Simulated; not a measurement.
Single-point calculation of ScZn

ScZn (2 atoms in the cell), computed with DFT LDA, scalar-relativistic, plane waves, PAW, no spin polarisation.

The structure derives from an entry of the Crystallography Open Database.

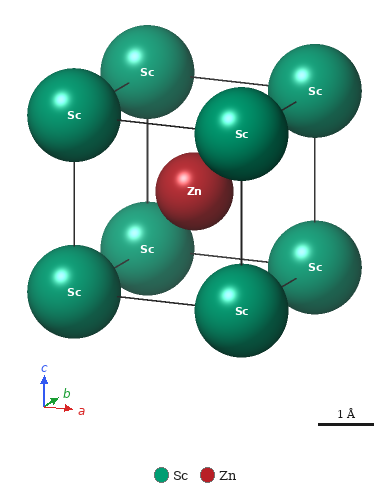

Figure 1. The structure as given in the input (spheres-only view of the cell of the calculation, seen slightly off an axis).

## Input file
```yaml
crystal:
  lattice:
    - [3.35, 0.0, 0.0]
    - [0.0, 3.35, 0.0]
    - [0.0, 0.0, 3.35]
  atoms:
    - { symbol: Sc, position: [0.0, 0.0, 0.0] }
    - { symbol: Zn, position: [0.5, 0.5, 0.5] }
basis:
  ecutwfc: 420
kpoints:
  mp_grid: { grid: [6, 6, 6] }
hamiltonian:
  xc: lda
scf:
  occupations: { method: gaussian, width: 0.1 }
output:
  forces: true
  stress: true
  eigenvalues: true
```

Hardware: 1 thread of an Arm (aarch64) CPU, shared host.

Launched with:
```bash
dft run input.yaml --threads 1 --pin off --max-ram 2560MiB --backend cpu --events-out ev --progress --plain --runs-dir out
```

## What the program printed
```
Engine: dft, aarch64-unknown-linux-gnu
Pseudopotentials: kind: paw
Pseudopotential: Sc, paw, valence charge 11, recommended cutoff 420 eV (normal), Sc.paw
Pseudopotential: Zn, paw, valence charge 12, recommended cutoff 420 eV (normal), Zn.paw
Functional definition: SPW92
  exchange = slater_x
  correlation = pw_c
Crystal: 2 atoms, lattice volume = 37.595 Å³
Basis set: ecut = 420 eV, 739 PW (Γ)
Bands: 16, of which v1, the nominal top of the filled ones, is band 12 counted from 1 (11 counted from 0)
Symmetry: 48 space group operations
Space group: Pm-3m (ITA 221), of the structure as read, at distance tolerance 3.4e-5 Å
k-points: 20 of 216
Non-local potential: Sc, projectors of the file, l = 0: 3, l = 1: 2, l = 2: 3, l = 3: 1
Non-local potential: Zn, projectors of the file, l = 0: 2, l = 1: 2, l = 2: 3, l = 3: 1
PAW form: soft (Blöchl's): semilocal exchange-correlation on the pseudo side does not see the compensation charge
PAW frozen core: Sc, regenerated for the run's functional, and the local potential with it (the file was generated under x = pbe(κ = 0.804, μ = 0.2195149727645171), c = pbe(β = 0.06672455060314922))
PAW frozen core: Zn, regenerated for the run's functional, and the local potential with it (the file was generated under x = pbe(κ = 0.804, μ = 0.2195149727645171), c = pbe(β = 0.06672455060314922))
PAW one-centre angular grid: Sc, 590 points (default); XC on 64 Gauss nodes
PAW one-centre angular grid: Zn, 590 points (default); XC on 64 Gauss nodes
Initial density: superposition of atomic densities (neutral atoms: chi_scale 0, normalization atom), corrected by the library's trained network
Initial wavefunctions: pseudopotential atomic-orbital guess
Functional: x = slater, c = lda
SCF iter   1: F=—  HF=-5336.029361 eV  |F-HF|=—  |Δ(HF+E_count)|=         —  Δρ=5.82e-3  dr2=1.18e-2  ethr=1.77e-3  ⟨swp⟩=4.8  Hψ=1510  notcnv=0
preconditioner: auto → none  [metal: Δε(μ)=0.038 eV  Ē_g=7.729 eV  σ=0.100 eV  W_gap=0.21  n_scr=6 (ndim 8)  ℏωp=23.5 eV  f_vac=0.000  D(μ)=2.49/eV (n_scr^D=26)  sad-step TF]
SCF iter   2: F=—  HF=-5336.027182 eV  |F-HF|=—  |Δ(HF+E_count)|=   2.18e-3  Δρ=3.48e-3  dr2=5.02e-3  ethr=5.15e-5  ⟨swp⟩=1.1  Hψ=481  notcnv=0
SCF iter   3: F=—  HF=-5336.026509 eV  |F-HF|=—  |Δ(HF+E_count)|=   6.73e-4  Δρ=1.89e-3  dr2=9.01e-4  ethr=2.18e-5  ⟨swp⟩=2.0  Hψ=495  notcnv=0
SCF iter   4: F=—  HF=-5336.026090 eV  |F-HF|=—  |Δ(HF+E_count)|=   4.19e-4  Δρ=2.47e-4  dr2=1.39e-5  ethr=3.92e-6  ⟨swp⟩=2.0  Hψ=451  notcnv=0
SCF iter   5: F=—  HF=-5336.026091 eV  |F-HF|=—  |Δ(HF+E_count)|=   1.47e-6  Δρ=4.97e-5  dr2=4.72e-7  ethr=6.04e-8  ⟨swp⟩=2.0  Hψ=455  notcnv=0
SCF iter   6: F=-5336.026091 eV  HF=-5336.026091 eV  |F-HF|=6.92e-9  |Δ(HF+E_count)|=   4.94e-8  Δρ=1.07e-5  dr2=1.95e-8  ethr=4.35e-10  ⟨swp⟩=5.2  Hψ=1359  notcnv=0
SCF 1 converged in 6 iterations: F = -5336.026091 eV  dr2 = 1.95e-8
  greatest PAW one-centre occupation: 0.998 electrons in one spin orbital (limit 2), on the Sc atom at site 0 (counted from 0), in its partial waves of l = 0
```

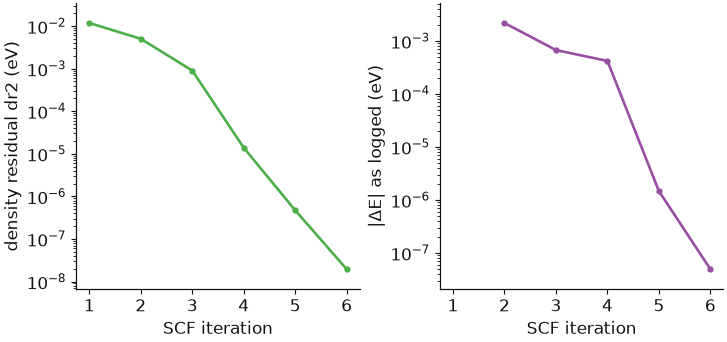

Figure 2. Convergence of the self-consistent field: density residual dr2 and size of the energy change against the SCF iteration. The residual falls at every step.

```
SCF converged after 6 iterations
Free energy (F): -5336.026091 eV
Harris-Foulkes:  -5336.026091 eV  (|F-HF|=6.92e-9)
Internal energy: -5336.013181 eV  (E = F + TS)
E sigma→0 (E₀):  -5336.019636 eV
Entropy (-TS):   -0.012910 eV (-6.455 meV/atom)
Fermi energy:    10.212719 eV
--- Per-component energies (eV) ---
  E_band       = -114.925844
  E_kinetic    = 392.175639
  E_local      = -2396.233089  (includes V_loc(G=0)·N_el)
  E_nonlocal   = 696.738545
  E_hartree    = 940.814047
  E_xc         = -239.827463
  E_vxc        = -183.461562  (∫ρ·V_xc dr)
  E_paw        = -2660.583538  (= ΣΔE_a)
  E_vpaw       = -505.779967  (= ΣTr[D̂ρ^β])
  E_aug_tail   = -0.000378  (compensation charges beyond the density's cutoff)
  E_ewald      = -2070.959007
  E_core_change = 1.862064  (= ΣΔE_core)
  E_smearing   = -0.012910  (= −TS)
  E_closure    = -0.000000  (closes the sum)
  Σ components = -5336.026091   (vs F -5336.026091, Δ=0.00e0)
--- Forces (eV/Å), atoms counted from 1 ---
  atom   1  Sc    -0.00000000    -0.00000000    -0.00000000
  atom   2  Zn     0.00000000     0.00000000    -0.00000000
  max |Σ_I F_I| component: 1.33e-29 eV/Å
--- Stress (GPa, compression-positive) ---
       -6.585855       0.000000       0.000000
       -0.000000      -6.585855      -0.000000
        0.000000       0.000000      -6.585855
  P = ⅓ Tr σ = -6.5859 GPa (-65.859 kbar)
--- Band table (eV; the first three rows and the last of 20) ---
  k-point 0: bands = ["-38.9871", "-17.8082", "-17.8082", "-17.8082", "2.5998", "3.0033", "3.0033", "3.2867", "3.2867", "3.2867", "10.2606", "10.2606", "13.0457", "13.0457", "13.0457", "15.5588"]
  k-point 1: bands = ["-38.9831", "-17.8545", "-17.8043", "-17.8043", "2.9609", "3.0246", "3.1134", "3.2702", "3.2702", "3.2938", "10.0239", "10.3223", "12.4216", "12.4216", "13.0513", "14.2241"]
  k-point 2: bands = ["-38.9752", "-17.9460", "-17.7966", "-17.7966", "3.0675", "3.1234", "3.2375", "3.2375", "3.3079", "4.2564", "8.4871", "10.4557", "11.6503", "11.6503", "13.0625", "13.7188"]
  k-point 19: bands = ["-38.9411", "-17.9430", "-17.9430", "-17.9430", "3.0885", "3.0885", "3.0885", "3.4680", "3.4680", "8.5290", "8.5290", "8.5290", "10.8119", "13.8157", "13.8157", "15.2283"]
```

## Results in brief

| quantity | value |
| --- | --- |
| outcome | converged |
| space group (tolerance 0.01 Å) | Pm-3m (221) |
| electrons treated | 23 |
| free energy | −5336.0261 eV |
| Fermi energy | 10.213 eV |
| gap on the k-point mesh | none (metallic) |
| pressure | −6.59 GPa |
| largest force (length of the vector) | under 0.001 eV/Å |
| wall time | 0.75 s |
| peak memory | 0.28 GiB |

## Remarks

The cell is under a tension of 6.6 GPa at this level, so it is not at its equilibrium volume.
